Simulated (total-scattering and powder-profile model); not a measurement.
# Preferred orientation in the powder pattern of LiCuO₂

LiCuO₂ (space group P3m1, No. 156), with a = 2.968 Å and c = 5.090 Å (computed by DFT). The lines were simulated for Cu Kα₁ and Kα₂ radiation, once for crystallites that point in all directions alike and once for a sample with a preferred orientation. Lines that stand closer than their width are drawn as one, and each pattern is scaled to its own strongest.

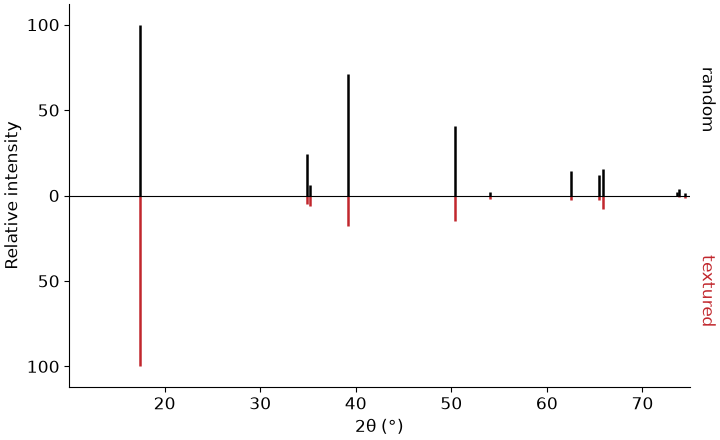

(101) at 39.2° changes most, from 71 % to 18 % of the strongest peak. The texture follows the March–Dollase function with parameter 0.7, under 1: crystallites lie mostly with (001) planes parallel to the sample's surface, as plates do, and reflections of planes near to them gain. Whether LiCuO₂ takes this structure at room conditions isn't tested here.
